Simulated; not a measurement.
## HfTe2 (model structure) sheet: optical absorption

A sheet has no bulk dielectric constant, so the results for HfTe2 (model structure) are given per area. The cell was made here by substitution or stacking, whether or not such a phase is known.

Calculated with an electronic-structure code; DFT, PBE, plane-wave PAW, default files, scalar-relativistic, independent-particle optical response without local fields.

## 1. Set-up

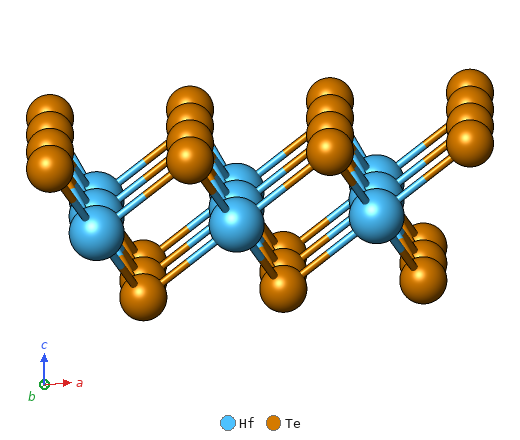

The starting structure, seen nearly edge on (hafnium blue, tellurium orange). 3×3×1 cells are drawn. Bonds to atoms that aren't drawn are left out. Some periodic images of atoms are drawn too.

The cell holds 3 atoms: 1 Hf and 2 Te. Cell: a = 3.894 Å, b = 3.894 Å, c = 30.842 Å, α = 90.0°, β = 90.0°, γ = 60.0°. All Ti replaced by Hf in a single layer of TiTe2. Vacuum lies along c. The height across the vacuum is the one that the program set for its solve, not the one typed.

As a file:

```cif
data_structure
_symmetry_space_group_name_H-M 'P 1'
_symmetry_Int_Tables_number 1
_cell_length_a 3.8939
_cell_length_b 3.8939
_cell_length_c 30.8422
_cell_angle_alpha 90.000
_cell_angle_beta 90.000
_cell_angle_gamma 60.000
_cell_volume 405.00
loop_
_atom_site_label
_atom_site_type_symbol
_atom_site_fract_x
_atom_site_fract_y
_atom_site_fract_z
_atom_site_occupancy
Hf1 Hf 0.33333 0.33333 0.31475 1
Te2 Te 0.00000 0.00000 0.37184 1
Te3 Te 0.66667 0.66667 0.25767 1
```

## 2. Relaxation

The structure was built or cut out here, so it is relaxed before any spectrum is computed.

This step: DFT, PBE, plane-wave PAW, default files, scalar-relativistic, relaxation.

Input file input.yaml:

```yaml
crystal:
  lattice:
    - [3.89394839, 0.0, 0.0]
    - [1.9469742, 3.37225823, 0.0]
    - [0.0, 0.0, 19.4153488]
  atoms:
    - { symbol: Hf, position: [0.33333333, 0.33333333, 0.5] }
    - { symbol: Te, position: [0.0, 0.0, 0.59067824] }
    - { symbol: Te, position: [0.66666667, 0.66666667, 0.40932176] }
  periodic: [true, true, false]
kpoints:
  mp_grid: { grid: [8, 8, 1] }
scf:
  occupations: { method: fermi_dirac, width: 0.05 }
hamiltonian:
  xc: pbe
  pseudopotentials: { kind: paw }
output:
  forces: true
  stress: true
relax:
  f_tol: 0.02
  max_steps: 50
  cell: {}
```

Launch:

```console
dft run input.yaml --threads 4 --pin off --max-ram 8192MiB --backend cpu --events-out ev --progress --plain --runs-dir out
```

Numbers of over 12 decimals in the logs are rounded to 6 here.

The log of the run:

```text
Warning: crystal.periodic: the lattice vector that does not repeat stood 0.000° off the slab's normal, 19.415 Å along it as the deck builds it. The run solves the slab on a vector along the normal, 30.842 Å long, with every atom where it was (on the deck's vector they left 15.89 Å outside them, and the widest stretch free of ions among them is 1.76 Å). A fractional position that the run reports is one of the run's ce [...]
crystal.periodic: the lattice vector that does not repeat stood 0.000° off the slab's normal, 19.415 Å along it as the deck builds it. The run solves the slab on a vector along the normal, 30.842 Å long, with every atom where it was (on the deck's vector they left 15.89 Å outside them, and the widest stretch free of ions among them is 1.76 Å). A fractional position that the run reports is one of the run's cell, which [...]
Engine: dft, aarch64-unknown-linux-gnu
Pseudopotentials: kind: paw
Pseudopotential: Hf, paw, valence charge 26, recommended cutoff 420 eV (normal), Hf.paw
Pseudopotential: Te, paw, valence charge 16, recommended cutoff 420 eV (normal), Te.paw
Functional definition: PBE
  parameter kappa = 0.804
  parameter beta = 0.066725
  exchange = pbe_x(kappa = kappa, mu = beta*pi^2/3)
  correlation = pbe_c(beta = beta)
Crystal: 3 atoms, lattice volume = 405.001 Å³
Basis set: ecut = 420 eV, 7975 PW (Γ), exchange–correlation on 54×54×432 points (8 copies of the dense FFT grid, shifted against one another)
Bands: 35, of which v1, the nominal top of the filled ones, is band 29 counted from 1 (28 counted from 0)
Symmetry: 12 space group operations
Space group: P-3m1 (ITA 164), of the structure as read, at distance tolerance 7.4e-5 Å
k-points: 10 of 64
Non-local potential: Hf, projectors of the file, l = 0: 3, l = 1: 2, l = 2: 2, l = 3: 3
Non-local potential: Te, projectors of the file, l = 0: 2, l = 1: 2, l = 2: 2, l = 3: 2
PAW form: soft (Blöchl's): semilocal exchange-correlation on the pseudo side does not see the compensation charge
PAW one-centre angular grid: Hf, 590 points (default); XC on 64 Gauss nodes
PAW one-centre angular grid: Te, 590 points (default); XC on 64 Gauss nodes
Initial density: superposition of atomic densities (neutral atoms: chi_scale 0, normalization atom), corrected by the library's trained network
Initial wavefunctions: pseudopotential atomic-orbital guess
Functional: x = pbe(κ = 0.804, μ = 0.219515), c = pbe(β = 0.066725)
SCF iter   1: F=—  HF=-29683.686812 eV  |F-HF|=—  |Δ(HF+E_count)|=         —  Δρ=8.49e-4  dr2=1.71e-2  ethr=1.77e-3  ⟨swp⟩=13.7  Hψ=2092  notcnv=0
preconditioner: auto → LDOS  [metal: Δε(μ)=0.158 eV  Ē_g=11.424 eV  σ=0.050 eV  W_gap=0.47  n_scr=60 (ndim 8)  ℏωp=10.1 eV  f_vac=0.761  D(μ)=1.06/eV (n_scr^D=6)  β→1.0]
SCF iter   2: F=—  HF=-29683.695930 eV  |F-HF|=—  |Δ(HF+E_count)|=   9.12e-3  Δρ=1.14e-3  dr2=3.39e-2  ethr=2.96e-5  ⟨swp⟩=3.9  Hψ=930  notcnv=0  defer=10
SCF iter   3: F=—  HF=-29683.690238 eV  |F-HF|=—  |Δ(HF+E_count)|=   5.69e-3  Δρ=1.47e-4  dr2=6.25e-5  ethr=2.96e-5  ⟨swp⟩=3.1  Hψ=736  notcnv=0  defer=10
SCF iter   4: F=—  HF=-29683.690354 eV  |F-HF|=—  |Δ(HF+E_count)|=   1.16e-4  Δρ=4.38e-5  dr2=7.76e-6  ethr=1.08e-7  ⟨swp⟩=3.2  Hψ=726  notcnv=0  defer=9
SCF iter   5: F=—  HF=-29683.690353 eV  |F-HF|=—  |Δ(HF+E_count)|=   6.75e-7  Δρ=1.41e-5  dr2=1.10e-6  ethr=1.34e-8  ⟨swp⟩=3.1  Hψ=713  notcnv=0  defer=9
SCF iter   6: F=—  HF=-29683.690354 eV  |F-HF|=—  |Δ(HF+E_count)|=   4.44e-7  Δρ=4.02e-6  dr2=1.04e-7  ethr=1.90e-9  ⟨swp⟩=4.0  Hψ=815  notcnv=0  defer=9
SCF iter   7: F=-29683.690354 eV  HF=-29683.690354 eV  |F-HF|=3.79e-8  |Δ(HF+E_count)|=   1.13e-7  Δρ=1.71e-6  dr2=1.72e-8  ethr=1.72e-10  ⟨swp⟩=6.6  Hψ=1429  notcnv=0
SCF 1 converged in 7 iterations: F = -29683.690354 eV  dr2 = 1.72e-8
  greatest PAW one-centre occupation: 0.998 electrons in one spin orbital (limit 2), on the Hf atom at site 0 (counted from 0), in its partial waves of l = 0
relax step   1: F+E_penalty+E_count = -29683.69035360 eV  Δ(F+E_penalty+E_count) = +0.000e0 eV  max|allowed force component| = 4.459e-1 eV/Å  Δτ_max = 0.0000 Å  P = +2.353 N/m  Ω = 405.001 Å³  fix = [c, alpha, beta]  reactions: c +0.000 N/m  (7 SCF iters, dr2 threshold 1.00e-7 eV, accepted)
Crystal: 3 atoms, lattice volume = 417.406 Å³
Basis set: ecut = 420 eV, 8251 PW (Γ), exchange–correlation on 54×54×432 points (8 copies of the dense FFT grid, shifted against one another)
Initial density: handed on by an earlier stage of this run
Initial wavefunctions: those handed on with the density
iter 1 solved again at ethr=3.32e-4 eV; its pass at ethr=3.10e-3 eV (dr2=1.92e-1 eV) is discarded
SCF iter   1: F=—  HF=-29683.703142 eV  |F-HF|=—  |Δ(HF+E_count)|=         —  Δρ=3.17e-3  dr2=1.90e-1  ethr=3.32e-4  ⟨swp⟩=2.2  Hψ=2296  notcnv=0
preconditioner: auto → LDOS  [metal: Δε(μ)=0.108 eV  Ē_g=11.236 eV  σ=0.050 eV  W_gap=0.40  n_scr=60 (ndim 8)  ℏωp=10.0 eV  f_vac=0.754  D(μ)=0.92/eV (n_scr^D=6)  β→1.0]
SCF iter   2: F=—  HF=-29683.727497 eV  |F-HF|=—  |Δ(HF+E_count)|=   2.44e-2  Δρ=3.78e-3  dr2=3.76e-1  ethr=3.28e-4  ⟨swp⟩=4.9  Hψ=626  notcnv=0
SCF iter   3: F=—  HF=-29683.677820 eV  |F-HF|=—  |Δ(HF+E_count)|=   4.97e-2  Δρ=8.54e-4  dr2=1.57e-2  ethr=3.28e-4  ⟨swp⟩=4.0  Hψ=631  notcnv=0  defer=3
SCF iter   4: F=—  HF=-29683.674823 eV  |F-HF|=—  |Δ(HF+E_count)|=   3.00e-3  Δρ=1.98e-4  dr2=4.10e-4  ethr=2.70e-5  ⟨swp⟩=2.9  Hψ=532  notcnv=0  defer=3
SCF iter   5: F=—  HF=-29683.674738 eV  |F-HF|=—  |Δ(HF+E_count)|=   8.56e-5  Δρ=6.64e-5  dr2=2.12e-5  ethr=7.06e-7  ⟨swp⟩=3.0  Hψ=755  notcnv=0  defer=3
SCF iter   6: F=—  HF=-29683.674804 eV  |F-HF|=—  |Δ(HF+E_count)|=   6.64e-5  Δρ=2.62e-5  dr2=2.10e-6  ethr=3.66e-8  ⟨swp⟩=3.0  Hψ=787  notcnv=0  defer=3
SCF iter   7: F=—  HF=-29683.674805 eV  |F-HF|=—  |Δ(HF+E_count)|=   1.52e-6  Δρ=9.43e-6  dr2=6.97e-7  ethr=5.17e-10  ⟨swp⟩=7.8  Hψ=1707  notcnv=0
SCF iter   8: F=-29683.674805 eV  HF=-29683.674805 eV  |F-HF|=1.15e-8  |Δ(HF+E_count)|=   6.21e-8  Δρ=2.57e-6  dr2=3.96e-8  ethr=5.17e-10  ⟨swp⟩=5.5  Hψ=1337  notcnv=0
SCF 2 converged in 8 iterations: F = -29683.674805 eV  dr2 = 3.96e-8
  greatest PAW one-centre occupation: 0.998 electrons in one spin orbital (limit 2), on the Hf atom at site 0 (counted from 0), in its partial waves of l = 3
relax step   2: F+E_penalty+E_count = -29683.67480543 eV  Δ(F+E_penalty+E_count) = +1.555e-2 eV  max|allowed force component| = 6.962e-1 eV/Å  Δτ_max = 0.1021 Å  P = -0.960 N/m  Ω = 417.406 Å³  energy of the carried Pulay correction = -5.220e-4 eV  fix = [c, alpha, beta]  (8 SCF iters, dr2 threshold 3.00e-7 eV, rejected (line search))
Crystal: 3 atoms, lattice volume = 415.169 Å³
Basis set: ecut = 420 eV, 8203 PW (Γ), exchange–correlation on 54×54×432 points (8 copies of the dense FFT grid, shifted against one another)
iter 1 solved again at ethr=6.34e-5 eV; its pass at ethr=3.10e-3 eV (dr2=3.68e-2 eV) is discarded
SCF iter   1: F=—  HF=-29683.737631 eV  |F-HF|=—  |Δ(HF+E_count)|=         —  Δρ=1.81e-3  dr2=4.52e-2  ethr=6.34e-5  ⟨swp⟩=2.4  Hψ=1903  notcnv=0
eigensolver tolerance schedule calibrated: the retry pair's looser diagonalisation under-reported the residual by θ = 0.19 (0.11/decade); ethr = c·dr2/N_el runs at the constant in force after the calibration composes with the one it found (an armed cap, an earlier calibration), c = 8.2e-2
preconditioner: auto → LDOS  [metal: Δε(μ)=0.161 eV  Ē_g=11.381 eV  σ=0.050 eV  W_gap=0.48  n_scr=60 (ndim 8)  ℏωp=10.0 eV  f_vac=0.760  D(μ)=1.07/eV (n_scr^D=6)  β→1.0]
SCF iter   2: F=—  HF=-29683.737293 eV  |F-HF|=—  |Δ(HF+E_count)|=   3.39e-4  Δρ=1.41e-3  dr2=4.46e-2  ethr=6.34e-5  ⟨swp⟩=5.1  Hψ=754  notcnv=0
SCF iter   3: F=—  HF=-29683.730602 eV  |F-HF|=—  |Δ(HF+E_count)|=   6.69e-3  Δρ=2.27e-4  dr2=6.52e-4  ethr=6.32e-5  ⟨swp⟩=3.0  Hψ=497  notcnv=0  defer=1
SCF iter   4: F=—  HF=-29683.730611 eV  |F-HF|=—  |Δ(HF+E_count)|=   8.86e-6  Δρ=5.48e-5  dr2=1.59e-5  ethr=9.24e-7  ⟨swp⟩=3.1  Hψ=564  notcnv=0  defer=1
SCF iter   5: F=—  HF=-29683.730634 eV  |F-HF|=—  |Δ(HF+E_count)|=   2.33e-5  Δρ=1.78e-5  dr2=1.03e-6  ethr=2.25e-8  ⟨swp⟩=3.6  Hψ=801  notcnv=0  defer=1
SCF iter   6: F=—  HF=-29683.730726 eV  |F-HF|=—  |Δ(HF+E_count)|=   9.16e-5  Δρ=4.96e-6  dr2=1.15e-7  ethr=1.46e-9  ⟨swp⟩=2.9  Hψ=715  notcnv=0  defer=1
SCF iter   7: F=—  HF=-29683.730726 eV  |F-HF|=—  |Δ(HF+E_count)|=   1.30e-7  Δρ=1.89e-6  dr2=1.23e-8  ethr=1.63e-10  ⟨swp⟩=3.0  Hψ=725  notcnv=0  defer=1
SCF iter   8: F=—  HF=-29683.730726 eV  |F-HF|=—  |Δ(HF+E_count)|=   1.33e-8  Δρ=5.54e-7  dr2=1.23e-9  ethr=1.74e-11  ⟨swp⟩=3.0  Hψ=768  notcnv=0  defer=1
SCF iter   9: F=—  HF=-29683.730726 eV  |F-HF|=—  |Δ(HF+E_count)|=   2.72e-9  Δρ=2.02e-7  dr2=9.95e-11  ethr=1.74e-12  ⟨swp⟩=2.9  Hψ=751  notcnv=0  defer=1
SCF iter  10: F=-29683.730726 eV  HF=-29683.730726 eV  |F-HF|=1.42e-10  |Δ(HF+E_count)|=  9.68e-10  Δρ=5.75e-8  dr2=1.62e-11  ethr=1.00e-12  ⟨swp⟩=9.8  Hψ=2265  notcnv=0
SCF 3 converged in 10 iterations: F = -29683.730726 eV  dr2 = 1.62e-11
relax step   3: F+E_penalty+E_count = -29683.73072584 eV  Δ(F+E_penalty+E_count) = -4.037e-2 eV  max|allowed force component| = 1.840e-2 eV/Å  Δτ_max = 0.0271 Å  P = +0.557 N/m  Ω = 415.169 Å³  energy of the carried Pulay correction = -4.290e-4 eV  fix = [c, alpha, beta]  reactions: c +0.000 N/m  (10 SCF iters, accepted)
[...]
relax step   4: F+E_penalty+E_count = -29683.73502432 eV  Δ(F+E_penalty+E_count) = -4.298e-3 eV  max|allowed force component| = 3.737e-3 eV/Å  Δτ_max = 0.0156 Å  P = +0.043 N/m  Ω = 422.195 Å³  energy of the carried Pulay correction = -7.193e-4 eV  fix = [c, alpha, beta]  reactions: c +0.000 N/m  (5 SCF iters, dr2 threshold 3.00e-7 eV, accepted)
Initial wavefunctions: pseudopotential atomic-orbital guess (no wavefunctions were taken with the density)
iter 1 solved again at ethr=1.13e-7 eV; its pass at ethr=3.10e-3 eV (dr2=6.54e-5 eV) is discarded
SCF iter   1: F=—  HF=-29683.731942 eV  |F-HF|=—  |Δ(HF+E_count)|=         —  Δρ=1.21e-4  dr2=1.69e-6  ethr=1.13e-7  ⟨swp⟩=7.6  Hψ=3556  notcnv=0
preconditioner: auto → LDOS  [insulator: Δε(μ)=0.297 eV  Ē_g=11.353 eV  σ=0.050 eV  W_gap=0.57  n_scr=60 (ndim 8)  ℏωp=9.9 eV  f_vac=0.760  D(μ)=0.88/eV (n_scr^D=6)  ε∞_Penn≈1.8  β→1.0]
SCF iter   2: F=—  HF=-29683.735729 eV  |F-HF|=—  |Δ(HF+E_count)|=   3.79e-3  Δρ=1.97e-5  dr2=1.42e-6  ethr=2.92e-9  ⟨swp⟩=4.4  Hψ=968  notcnv=0
SCF iter   3: F=—  HF=-29683.735727 eV  |F-HF|=—  |Δ(HF+E_count)|=   2.29e-6  Δρ=7.83e-6  dr2=4.97e-7  ethr=2.44e-9  ⟨swp⟩=3.2  Hψ=778  notcnv=0
SCF iter   4: F=—  HF=-29683.735726 eV  |F-HF|=—  |Δ(HF+E_count)|=   9.87e-7  Δρ=1.80e-6  dr2=2.88e-8  ethr=8.57e-10  ⟨swp⟩=3.0  Hψ=784  notcnv=0
SCF iter   5: F=—  HF=-29683.735727 eV  |F-HF|=—  |Δ(HF+E_count)|=   5.59e-7  Δρ=3.77e-7  dr2=1.74e-9  ethr=4.96e-11  ⟨swp⟩=3.3  Hψ=837  notcnv=0
SCF iter   6: F=—  HF=-29683.735727 eV  |F-HF|=—  |Δ(HF+E_count)|=   2.33e-7  Δρ=1.96e-7  dr2=3.30e-10  ethr=2.99e-12  ⟨swp⟩=4.1  Hψ=859  notcnv=0
SCF iter   7: F=-29683.735727 eV  HF=-29683.735727 eV  |F-HF|=3.67e-9  |Δ(HF+E_count)|=   6.25e-9  Δρ=4.32e-8  dr2=6.30e-12  ethr=1.00e-12  ⟨swp⟩=8.5  Hψ=2415  notcnv=0
SCF 5 converged in 7 iterations: F = -29683.735727 eV  dr2 = 6.30e-12
relax step   5: F+E_penalty+E_count = -29683.73572680 eV  Δ(F+E_penalty+E_count) = -7.025e-4 eV  max|allowed force component| = 3.905e-3 eV/Å  Δτ_max = 0.0000 Å  P = +0.041 N/m  Ω = 422.195 Å³  fix = [c, alpha, beta]  reactions: c +0.000 N/m  stress off target by 4.06e-2 N/m on what of the cell is left free  SCF on the basis re-selected at this cell (its energy is not comparable with the rows above)  (7 SCF iters)
basis re-selected at this cell: Δ(F+E_penalty+E_count) = -7.025e-4 eV, ΔP = -0.002 N/m vs the last step (what re-selecting the basis moved, of the pressure what is left beyond the Pulay correction that the steps carried, after the strain that the cell walked since its last selection, with what the two solves' SCF thresholds leave and, on support functions, any second-order correction that the steps lacked; it is no m [...]
SCF converged after 7 iterations
Free energy (F): -29683.735727 eV
Harris-Foulkes:  -29683.735727 eV  (|F-HF|=3.67e-9)
Internal energy: -29683.728748 eV  (E = F + TS)
E sigma→0 (E₀):  -29683.732238 eV
Entropy (-TS):   -0.006979 eV (-2.326 meV/atom)
Fermi energy:    -4.758089 eV
--- Per-component energies (eV) ---
  E_band       = -1572.636057
  E_kinetic    = 780.530509
  E_local      = -144086.237560  (includes V_loc(G=0)·N_el)
  E_nonlocal   = -1864.556489
  E_hartree    = 71702.460084
  E_xc         = -547.199501
  E_vxc        = -472.589557  (∫ρ·V_xc dr)
  E_paw        = -16251.478965  (= ΣΔE_a)
  E_vpaw       = 665.296959  (= ΣTr[D̂ρ^β])
  E_aug_tail   = -0.000398  (compensation charges beyond the density's cutoff)
  E_ewald      = 60582.753572
  E_smearing   = -0.006979  (= −TS)
  E_closure    = 0.000000  (closes the sum)
  Σ components = -29683.735727   (vs F -29683.735727, Δ=0.00e0)
--- Forces (eV/Å), atoms counted from 1 ---
  atom   1  Hf     0.00000000    -0.00000000     0.00000000
  atom   2  Te    -0.00000000     0.00000000    -0.00390487
  atom   3  Te     0.00000000    -0.00000000     0.00390487
  max |Σ_I F_I| component: 2.31e-18 eV/Å
--- 2D stress c σ (N/m, compression-positive) ---
        0.040629       0.000000       0.000000
        0.000000       0.040629       0.000000
        0.000000       0.000000       0.000000
  P = ½ c Tr σ = 0.0406 N/m
--- Relaxed structure (4 steps of the walk, 3 accepted, 1 SCFs on fresh bases) ---
  F+E_penalty+E_count = -29683.73572680 eV   max|allowed force component| = 3.905e-3 eV/Å   (the final SCF, on the basis selected at the relaxed cell)
  cell:  # Å, volume = 422.1954 Å³
    - [3.975747, -2.947392452085893e-9, 0]
    - [1.987874, 3.443098, 0]
    - [0, 0, 30.842199]
  atoms:
    - { symbol: Hf, position: [0.333333, 0.333333, 0.314753] }
    - { symbol: Te, position: [0, -1.0920246168933553e-19, 0.372208] }
    - { symbol: Te, position: [0.666667, 0.666667, 0.257298] }
```

Elapsed: 11 s, on 4 threads of Arm Neoverse V2, shared host; peak memory 0.81 GiB; 43 s of CPU time.

With the open boundary the program solves in a cell lengthened to 30.8 Å along the normal; volumes below are of that cell.

Relaxation path:

```csv
step,energy less that of the first step (eV),largest force component (eV/Å),volume (Å³)
1,0.0000,0.4459,405.00
2,0.0155,0.6962,417.41
3,-0.0404,0.0184,415.17
4,-0.0447,0.0037,422.20
5*,-0.0454,0.0039,422.20
```

Relaxation steps marked * repeat the geometry before them on a plane-wave basis chosen anew for their cell, so energy and pressure can jump there. Relaxation step 2 was tried and not accepted.

Forces are held to the 12 operations that the run works with; a distortion that breaks them can't arise in this run.

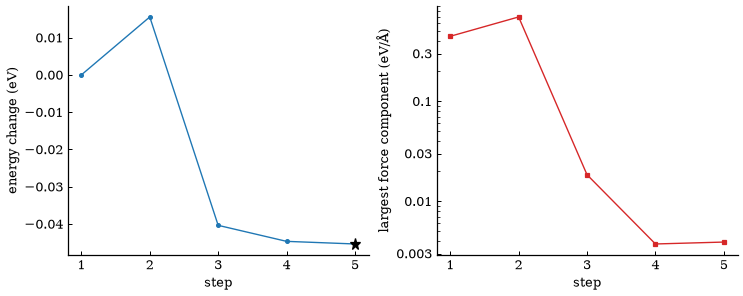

Energy and largest force along the relaxation. Stars mark steps on a basis chosen anew.

```csv
cell as run,before,after,change
a (Å),3.894,3.976,+2.1 %
b (Å),3.894,3.976,+2.1 %
```

The atoms that moved most (Å, along periodic axes as changes of fractional coordinates times the final cell, across vacuum about the mean position):

```csv
atom,dx,dy,dz,length
Te2,0.000,0.000,0.011,0.011
Te3,0.000,0.000,-0.011,0.011
```

The relaxed structure:

```xyz
3
Lattice="3.9757 0.0000 0.0000 1.9879 3.4431 0.0000 0.0000 0.0000 30.8422" Properties=species:S:1:pos:R:3
Hf    1.9879    1.1477    9.7077
Te    0.0000    0.0000   11.4797
Te    3.9757    2.2954    7.9356
```

The relaxation ends with a largest force component of 0.0039 eV/Å.

[end of part 1 of 2]

[Logs are printed without paths, hosts, clocks, repeated set-up lines and the standing remarks that a program may print on its own settings, such as how far it seeks lower states.]

[Hosts, paths, dates, database ids (printed as entryN), source tags and the programs' standing remarks are cut or masked in the printed files.]
